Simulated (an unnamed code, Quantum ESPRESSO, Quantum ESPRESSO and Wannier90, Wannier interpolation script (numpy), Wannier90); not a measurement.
## FeCo: intrinsic Hall effects

Aim: the intrinsic anomalous Hall and Nernst conductivities of FeCo, and how far they are converged.

Method: PBE, plane waves, spinors with spin–orbit coupling; Wannier interpolation, in Quantum ESPRESSO and Wannier90.

## (1) The starting structure

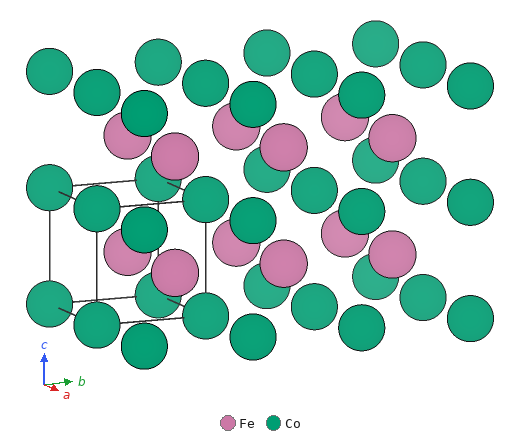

The cell as given, slightly off an axis (iron pink, cobalt teal). 2×3×2 cells are drawn. Some periodic images of atoms are drawn too.

The cell is taken from the Crystallography Open Database. 

## (2) The state with spin–orbit coupling

Anomalous and spin Hall currents need spin–orbit coupling here, so the states are spinors from the start. The run fixes the density and the energy scale for the windows of the Wannier step. With the coupling on, the direction of the moments lowers the symmetry and decides which components may be finite.

Starting order: parallel moments, majority spin along (0.58, 0.58, 0.58).

Input file scf.in:

```
&control
  calculation = 'scf', prefix = 'w', outdir = './tmp', pseudo_dir = './pseudo'
/
&system
  ibrav = 0, nat = 2, ntyp = 2
  ecutwfc = 82
  occupations = 'smearing', smearing = 'fd', degauss = 0.003675
  nbnd = 55
  noncolin = .true., lspinorb = .true.
  starting_magnetization(1) = 0.262, angle1(1) = 54.7356, angle2(1) = 45.0000
  starting_magnetization(2) = 0.159, angle1(2) = 54.7356, angle2(2) = 45.0000
/
&electrons
  conv_thr = 1e-09, mixing_beta = 0.4, mixing_mode = 'plain', electron_maxstep = 100
/
CELL_PARAMETERS angstrom
 2.85700000 0.00000000 0.00000000
 0.00000000 2.85700000 0.00000000
 0.00000000 0.00000000 2.85700000
ATOMIC_SPECIES
 Fe 1.0 Fe.upf
 Co 1.0 Co.upf
ATOMIC_POSITIONS crystal
 Fe 0.50000000 0.50000000 0.50000000
 Co 0.00000000 0.00000000 0.00000000
K_POINTS automatic
 7 7 7 0 0 0
```

Run with:

```sh
> OMP_NUM_THREADS=1 mpirun -n 4 pw.x -nk 4 -in scf.in > scf.out
```

Log:

```text
[excerpt: banner, timings and solver notes left out]
Program PWSCF v.7.5 starts
     bravais-lattice index     =            0
     lattice parameter (alat)  =       5.3989  a.u.
     unit-cell volume          =     157.3719 (a.u.)^3
     number of atoms/cell      =            2
     number of atomic types    =            2
     number of electrons       =        33.00
     number of Kohn-Sham states=           55
     kinetic-energy cutoff     =      82.0000  Ry
     charge density cutoff     =     328.0000  Ry
     scf convergence threshold =      1.0E-09
     mixing beta               =       0.4000
     number of iterations used =            8  plain     mixing
     Exchange-correlation= PBE
                           (   1   4   3   4   0   0   0)
     Noncollinear calculation with spin-orbit
     celldm(1)=   5.398948  celldm(2)=   0.000000  celldm(3)=   0.000000
     celldm(4)=   0.000000  celldm(5)=   0.000000  celldm(6)=   0.000000
     crystal axes: (cart. coord. in units of alat)
               a(1) = (   1.000000   0.000000   0.000000 )
               a(2) = (   0.000000   1.000000   0.000000 )
               a(3) = (   0.000000   0.000000   1.000000 )
     reciprocal axes: (cart. coord. in units 2 pi/alat)
               b(1) = (  1.000000  0.000000  0.000000 )
               b(2) = (  0.000000  1.000000  0.000000 )
               b(3) = (  0.000000  0.000000  1.000000 )
     PseudoPot. # 1 for Fe read from file:
     ./pseudo/Fe.upf
     Pseudo is Norm-conserving + core correction, Zval = 16.0
     Generated using ONCVPSP code by D. R. Hamann
     PseudoPot. # 2 for Co read from file:
     ./pseudo/Co.upf
     Pseudo is Norm-conserving + core correction, Zval = 17.0
     Generated using ONCVPSP code by D. R. Hamann
     atomic species   valence    mass     pseudopotential
     Fe               16.00     1.00000     Fe( 1.00)
     Co               17.00     1.00000     Co( 1.00)
     12 Sym. Ops., with inversion, found
   Cartesian axes
     site n.     atom                  positions (alat units)
         1        Fe     tau(   1) = (   0.5000000   0.5000000   0.5000000  )
         2        Co     tau(   2) = (   0.0000000   0.0000000   0.0000000  )
     number of k points=    44  Fermi-Dirac smearing, width (Ry)=  0.0037
                       cart. coord. in units 2pi/alat
        k(    1) = (   0.0000000   0.0000000   0.0000000), wk =   0.0029155
        k(    2) = (   0.0000000   0.0000000   0.1428571), wk =   0.0174927
[... cut ...]
    15.9150  15.9237  16.3370  16.3811  16.4012  16.4727  16.4928  16.5788
    19.0060  19.0389  19.5825  19.8921  20.7857  22.2024  22.3152  23.3922
    24.7684  25.9380  26.3587  27.2917  28.5777  29.2269  30.5593  31.1361
    31.3610  31.8689  33.3563  33.9002  46.5772  46.6353  47.6821
          k = 0.2857 0.4286-0.4286 (  1968 PWs)   bands (ev):
   -77.9391 -76.0248 -70.6022 -67.4555 -42.1674 -41.7075 -40.6801 -39.4721
   -39.0105 -38.6556 -37.4125 -36.9472 -36.2592 -33.8204 -33.3530 -32.9736
    13.5776  13.8804  14.1351  14.1983  15.0697  15.0887  15.1071  15.3117
    15.9095  15.9292  16.3367  16.3786  16.4073  16.4647  16.4982  16.5789
    19.0061  19.0378  19.5830  19.8920  20.7860  22.2024  22.3152  23.3920
    24.7684  25.9380  26.3587  27.2918  28.5777  29.2270  30.5602  31.1309
    31.3660  31.8682  33.3563  33.9002  46.5772  46.6355  47.6821
          k =-0.4286 0.4286 0.4286 (  1944 PWs)   bands (ev):
   -77.9381 -76.0238 -70.6006 -67.4538 -42.1696 -41.7096 -40.6824 -39.4744
   -39.0128 -38.6583 -37.4187 -36.9538 -36.2655 -33.8271 -33.3601 -32.9808
    13.9527  14.1281  14.1327  14.6056  14.6230  14.6416  15.5936  15.7745
    15.7832  15.9726  16.1862  16.1919  16.3928  16.3958  16.4397  16.4472
    19.0248  19.0262  19.9043  19.9056  22.7032  23.9458  24.6784  24.6951
    25.6726  25.6790  26.5940  27.3236  27.4730  27.4995  28.2868  28.3102
    28.7158  29.2836  30.3801  31.0287  51.3738  51.3818  51.4121
     the Fermi energy is    18.4146 ev
!    total energy              =    -556.69030471 Ry
     estimated scf accuracy    <          6.5E-10 Ry
     smearing contrib. (-TS)   =      -0.00072982 Ry
     internal energy E=F+TS    =    -556.68957489 Ry
     The total energy is F=E-TS. E is the sum of the following terms:
     one-electron contribution =    -238.00832697 Ry
     hartree contribution      =     140.18198806 Ry
     xc contribution           =     -91.64716655 Ry
     ewald contribution        =    -367.21606944 Ry
     total magnetization       =     2.63     2.63     2.63 Bohr mag/cell
     absolute magnetization    =     4.89 Bohr mag/cell
     convergence has been achieved in  12 iterations
     XML data file, charge density, pseudopotentials, collected wavefunctions
     Called by init_run:
     Called by electrons:
     Called by c_bands:
     Called by *egterg:
     Called by h_psi:
                                        0.00s GPU  (     455 calls)
     General routines
     Parallel routines
=------------------------------------------------------------------------------=
   JOB DONE.
=------------------------------------------------------------------------------=
=------------------------------------------------------------------------------=
   JOB DONE.
=------------------------------------------------------------------------------=
```

Run time: 37 s. Hardware: 4 MPI ranks of Arm Neoverse V1, shared host; 2.5 min of CPU time.

This step gave:

```
Fermi energy           : 18.41 eV
magnetization          : 2.63, 2.63, 2.63 μB
absolute magnetization : 4.89 μB
```

Spin moment in the sphere by atom:

| atom | x (μB) | y (μB) | z (μB) | size |
| --- | --- | --- | --- | --- |
| Fe1 | 1.66 | 1.66 | 1.66 | 2.87 |
| Co2 | 1.05 | 1.05 | 1.05 | 1.82 |

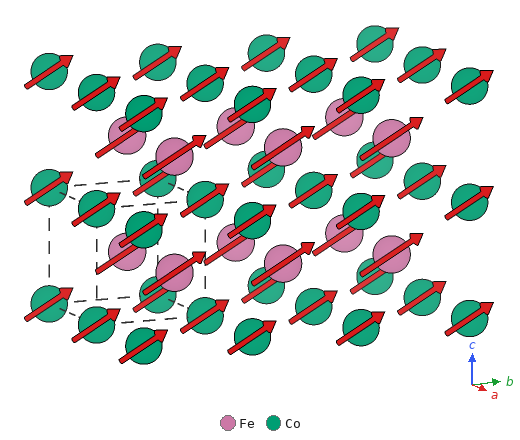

Spin moment in the sphere as arrows, the longest 2.87 μB. 2×3×2 cells are drawn. Some periodic images of atoms are drawn too.

The run ends ferromagnetic, in the typed pattern.

## (3) Reference path

A path that lies mostly off the mesh serves as the test of the interpolation.

Input file bands.in:

```
&control
  calculation = 'bands', prefix = 'w', outdir = './tmp', pseudo_dir = './pseudo', verbosity = 'low'
/
&system
  ibrav = 0, nat = 2, ntyp = 2
  ecutwfc = 82
  occupations = 'smearing', smearing = 'fd', degauss = 0.003675
  nbnd = 55
  noncolin = .true., lspinorb = .true.
  starting_magnetization(1) = 0.262, angle1(1) = 54.7356, angle2(1) = 45.0000
  starting_magnetization(2) = 0.159, angle1(2) = 54.7356, angle2(2) = 45.0000
/
&electrons
  conv_thr = 1e-09, mixing_beta = 0.4, mixing_mode = 'plain', electron_maxstep = 100, diago_full_acc = .true.
/
CELL_PARAMETERS angstrom
 2.85700000 0.00000000 0.00000000
 0.00000000 2.85700000 0.00000000
 0.00000000 0.00000000 2.85700000
ATOMIC_SPECIES
 Fe 1.0 Fe.upf
 Co 1.0 Co.upf
ATOMIC_POSITIONS crystal
 Fe 0.50000000 0.50000000 0.50000000
 Co 0.00000000 0.00000000 0.00000000
K_POINTS crystal_b
6
 0.00000000 0.00000000 0.00000000 10
 0.00000000 0.50000000 0.00000000 10
 0.50000000 0.50000000 0.00000000 10
 0.00000000 0.00000000 0.00000000 10
 0.50000000 0.50000000 0.50000000 10
 0.00000000 0.50000000 0.00000000 10
```

Run with:

```sh
> OMP_NUM_THREADS=1 mpirun -n 4 pw.x -nk 4 -in bands.in > bands.out
```

Log:

```text
[excerpt: banner, timings and solver notes left out]
[banner, memory and clock lines left out]
     bravais-lattice index     =            0
     lattice parameter (alat)  =       5.3989  a.u.
     unit-cell volume          =     157.3719 (a.u.)^3
     number of atoms/cell      =            2
     number of atomic types    =            2
     number of electrons       =        33.00
     number of Kohn-Sham states=           55
     kinetic-energy cutoff     =      82.0000  Ry
     charge density cutoff     =     328.0000  Ry
     Exchange-correlation= PBE
[...]
-77.9428 -76.0289 -70.6094 -67.4636 -42.1529 -41.6922 -40.6626 -39.4547
   -38.9925 -38.6362 -37.3943 -36.9269 -36.2363 -33.7980 -33.3283 -32.9458
    12.9861  13.0793  13.4835  13.6359  14.4563  14.6426  15.3885  15.4255
    15.7304  15.7742  16.0918  16.3656  16.7429  17.2271  17.2951  17.2970
    17.4159  17.5482  18.0395  18.1332  18.1650  19.1316  19.5477  20.5073
    33.9947  34.0866  34.1477  34.2350  34.5755  34.6024  34.6661  34.7358
    34.8208  34.9487  34.9536  35.7497  36.7390  37.1087  37.2146
     XML data file, pseudopotentials, collected wavefunctions
                                        0.00s GPU  (     458 calls)
                                        0.00s GPU  (     458 calls)
```

Wall time 25 s (4 MPI ranks).

## (4) States on the Wannier mesh

This interface needs every point of a uniform mesh, without symmetry, and many empty states for the outer window.

Input file nscf.in:

```
&control
  calculation = 'nscf', prefix = 'w', outdir = './tmp', pseudo_dir = './pseudo', verbosity = 'low'
/
&system
  ibrav = 0, nat = 2, ntyp = 2
  ecutwfc = 82
  occupations = 'smearing', smearing = 'fd', degauss = 0.003675
  nbnd = 90
  noncolin = .true., lspinorb = .true.
  starting_magnetization(1) = 0.262, angle1(1) = 54.7356, angle2(1) = 45.0000
  starting_magnetization(2) = 0.159, angle1(2) = 54.7356, angle2(2) = 45.0000
  nosym = .true., noinv = .true.
/
&electrons
  conv_thr = 1e-09, mixing_beta = 0.4, mixing_mode = 'plain', electron_maxstep = 100, diago_full_acc = .true.
/
CELL_PARAMETERS angstrom
 2.85700000 0.00000000 0.00000000
 0.00000000 2.85700000 0.00000000
 0.00000000 0.00000000 2.85700000
ATOMIC_SPECIES
 Fe 1.0 Fe.upf
 Co 1.0 Co.upf
ATOMIC_POSITIONS crystal
 Fe 0.50000000 0.50000000 0.50000000
 Co 0.00000000 0.00000000 0.00000000
K_POINTS crystal
125
 0.0000000000 0.0000000000 0.0000000000 0.00800000
 0.0000000000 0.0000000000 0.2000000000 0.00800000
 0.0000000000 0.0000000000 0.4000000000 0.00800000
 ... (the rest of the uniform mesh)
```

Run with:

```sh
> OMP_NUM_THREADS=1 mpirun -n 4 pw.x -nk 4 -in nscf.in > nscf.out
```

Log:

```text
[excerpt: banner, timings and solver notes left out]
[banner, memory and clock lines left out]
     bravais-lattice index     =            0
     lattice parameter (alat)  =       5.3989  a.u.
     unit-cell volume          =     157.3719 (a.u.)^3
     number of atoms/cell      =            2
     number of atomic types    =            2
     number of electrons       =        33.00
     number of Kohn-Sham states=           90
     kinetic-energy cutoff     =      82.0000  Ry
     charge density cutoff     =     328.0000  Ry
[...]
new r_m :   0.3572 (alat units)  1.9287 (a.u.) for type    2
     The potential is recalculated from file :
     ./tmp/w.save/charge-density
     Starting wfcs are   40 randomized atomic wfcs +   50 random wfcs
     Band Structure Calculation
     End of band structure calculation
     Number of k-points >= 100: set verbosity='high' to print the bands.
     the Fermi energy is    18.4035 ev
     (compare with:    18.4146 eV, computed in scf)
     XML data file, pseudopotentials, collected wavefunctions
                                        0.00s GPU  (    1162 calls)
                                        0.00s GPU  (    1162 calls)
```

Wall time 2.1 min (4 MPI ranks).

## (5) Overlaps, projections and spin matrices

Overlaps between neighbouring points give spreads and the position operator; the spin matrices serve the spin current.

Input file pw2wan.in:

```
&inputpp
  outdir = './tmp', prefix = 'w', seedname = 'w'
  write_mmn = .true., write_amn = .true., write_spn = .true., spn_formatted = .true.
/
```

Run with:

```sh
> OMP_NUM_THREADS=1 mpirun -n 4 pw2wannier90.x -in pw2wan.in > pw2wannier90.out
```

Log:

```text
[excerpt: banner, timings and solver notes left out]
[banner, memory and clock lines left out]
     Reading nscf_save data
     ./tmp/w.save/
     IMPORTANT: XC functional enforced from input :
     Exchange-correlation= PBE
                           (   1   4   3   4   0   0   0)
     Any further DFT definition will be discarded
     Please, verify this is what you really want
     Reading collected, re-writing distributed wavefunctions
      Spin CASE ( non-collinear )
  Wannier mode is: standalone
  -----------------
  *** Reading nnkp
  -----------------
[...]
0.500000    0.500000    0.500000  1  1  1    1.000000
[... cut ...]
  *** Compute  A projections
  Number of local k points =      125
  AMN calculated
  ---------------
  *** Compute  M
  ---------------
  Number of local k points =      125
  MMN calculated
  ------------------
  *** Compute  Spin
  ------------------
  Number of local k points =      125
  SPIN calculated
  *** Orbital terms are not computed
  *** SHC terms are not computed
  ----------------
  *** Write bands
  ----------------
  *** Plot info is not printed
  *** Parity info is not printed
  ------------
  *** Stop pp
  ------------
     Internal routines:
     Internal routines:
```

It took 37 s on 4 MPI ranks; 2.4 min of CPU time.

## (6) Wannier90

The subspace is chosen for smoothness across the zone with the frozen states kept; with no localisation steps the functions are the projections of the trial orbitals on that subspace.

Input file w.win:

```
num_wann = 36
num_bands = 74
exclude_bands = 1-16
dis_win_max = 68.37
dis_froz_max = 21.41
dis_num_iter = 100
dis_conv_tol = 1e-7
dis_mix_ratio = 0.8
num_iter = 0
conv_tol = 1e-6
conv_window = 4
num_print_cycles = 50
guiding_centres = true
spinors = true
spn_formatted = true
write_u_matrices = true
begin projections
f=0.500000,0.500000,0.500000:s;p;d
f=0.000000,0.000000,0.000000:s;p;d
end projections
begin unit_cell_cart
ang
 2.85700000 0.00000000 0.00000000
 0.00000000 2.85700000 0.00000000
 0.00000000 0.00000000 2.85700000
end unit_cell_cart
begin atoms_frac
Fe 0.50000000 0.50000000 0.50000000
Co 0.00000000 0.00000000 0.00000000
end atoms_frac
mp_grid = 5 5 5
begin kpoints
 0.0000000000 0.0000000000 0.0000000000
 0.0000000000 0.0000000000 0.2000000000
 0.0000000000 0.0000000000 0.4000000000
 ... (the rest of the uniform mesh)
end kpoints
```

Run with:

```sh
> OMP_NUM_THREADS=1 mpirun -n 4 wannier90.x w > wannier90.out
```

Log:

```text
[excerpt: banners, tables of k-points and intermediate centres left out]
                                    SYSTEM
                                    ------
                              Lattice Vectors (Ang)
                    a_1     2.857000   0.000000   0.000000
                    a_2     0.000000   2.857000   0.000000
                    a_3     0.000000   0.000000   2.857000
                   Unit Cell Volume:      23.32012  (Ang^3)
                        Reciprocal-Space Vectors (Ang^-1)
                    b_1     2.199225   0.000000   0.000000
                    b_2     0.000000   2.199225   0.000000
                    b_3     0.000000   0.000000   2.199225
 *----------------------------------------------------------------------------*
 |   Site       Fractional Coordinate          Cartesian Coordinate (Ang)     |
 +----------------------------------------------------------------------------+
 | fe   1   0.50000   0.50000   0.50000   |    1.42850   1.42850   1.42850    |
 | co   1   0.00000   0.00000   0.00000   |    0.00000   0.00000   0.00000    |
 *----------------------------------------------------------------------------*
                                ------------
                                K-POINT GRID
                                ------------
             Grid size =  5 x  5 x  5      Total points =  125
 *---------------------------------- MAIN ------------------------------------*
 |  Number of Wannier Functions               :                36             |
 |  Number of Objective Wannier Functions     :                36             |
 |  Number of input Bloch states              :                74             |
[... cut ...]
  WF centre and spread    4  (  1.428500,  1.428500,  1.428500 )     1.62125094
  WF centre and spread    5  (  1.428500,  1.428500,  1.428500 )     1.59664468
  WF centre and spread    6  (  1.428500,  1.428500,  1.428500 )     1.62123371
  WF centre and spread    7  (  1.428500,  1.428500,  1.428500 )     1.59664468
  WF centre and spread    8  (  1.428500,  1.428500,  1.428500 )     1.62123371
  WF centre and spread    9  (  1.428500,  1.428500,  1.428500 )     0.52353267
  WF centre and spread   10  (  1.428500,  1.428500,  1.428500 )     0.56128095
  WF centre and spread   11  (  1.428500,  1.428500,  1.428500 )     0.52427709
  WF centre and spread   12  (  1.428500,  1.428500,  1.428500 )     0.54717157
  WF centre and spread   13  (  1.428500,  1.428500,  1.428500 )     0.52427709
  WF centre and spread   14  (  1.428500,  1.428500,  1.428500 )     0.54717157
  WF centre and spread   15  (  1.428500,  1.428500,  1.428500 )     0.52352566
  WF centre and spread   16  (  1.428500,  1.428500,  1.428500 )     0.56128794
  WF centre and spread   17  (  1.428500,  1.428500,  1.428500 )     0.52427587
  WF centre and spread   18  (  1.428500,  1.428500,  1.428500 )     0.54717278
  WF centre and spread   19  (  0.000000,  0.000000, -0.000000 )     1.61138319
  WF centre and spread   20  (  0.000000,  0.000000, -0.000000 )     1.61989132
  WF centre and spread   21  (  0.000000, -0.000000,  0.000000 )     1.54799844
  WF centre and spread   22  ( -0.000000,  0.000000,  0.000000 )     1.56071721
  WF centre and spread   23  (  0.000000,  0.000000,  0.000000 )     1.54803731
  WF centre and spread   24  (  0.000000, -0.000000, -0.000000 )     1.56067837
  WF centre and spread   25  ( -0.000000, -0.000000, -0.000000 )     1.54803731
  WF centre and spread   26  ( -0.000000, -0.000000, -0.000000 )     1.56067837
  WF centre and spread   27  (  0.000000,  0.000000,  0.000000 )     0.49373140
  WF centre and spread   28  ( -0.000000, -0.000000,  0.000000 )     0.51726210
  WF centre and spread   29  (  0.000000,  0.000000, -0.000000 )     0.50770534
  WF centre and spread   30  (  0.000000, -0.000000, -0.000000 )     0.51868069
  WF centre and spread   31  ( -0.000000,  0.000000, -0.000000 )     0.50770534
  WF centre and spread   32  (  0.000000,  0.000000,  0.000000 )     0.51868069
  WF centre and spread   33  (  0.000000, -0.000000, -0.000000 )     0.49373278
  WF centre and spread   34  (  0.000000,  0.000000,  0.000000 )     0.51726072
  WF centre and spread   35  ( -0.000000,  0.000000, -0.000000 )     0.50770662
  WF centre and spread   36  ( -0.000000,  0.000000,  0.000000 )     0.51867941
  Sum of centres and spreads ( 25.713000, 25.713000, 25.713000 )    36.04904452
         Spreads (Ang^2)       Omega I      =    19.668076856
        ================       Omega D      =     0.000003084
                               Omega OD     =    16.380964576
    Final Spread (Ang^2)       Omega Total  =    36.049044517
 Writing checkpoint file w.chk... done
 *---------------------------------------------------------------------------*
 |                               PLOTTING                                    |
 *---------------------------------------------------------------------------*
 *===========================================================================*
 *===========================================================================*
 All done: wannier90 exiting
```

Read from the output:

| Property | Result |
| --- | --- |
| gauge-invariant spread | 19.67 Å² |
| diagonal spread | 3.08e-6 Å² |
| off-diagonal spread | 16.38 Å² |
| total spread | 36.05 Å² |

(Part 1 of 3 ends here.)

[Logs and program files are shortened in this print: banners, set-up blocks, solver, clock and traceback lines can be left out without a mark of their own.]

[Logs are printed without paths, hosts, clocks, repeated set-up lines and the standing remarks that a program may print on its own settings, such as how far it seeks lower states.]

[Hosts, paths, dates, database ids (printed as entryN), source tags and the programs' standing remarks are cut or masked in the printed files.]

[Where a cell is said to come from a database of computed structures, the database is the Materials Project.]

[Lattice constants of own cells that a recipe calls measured were typed without a cited source.]
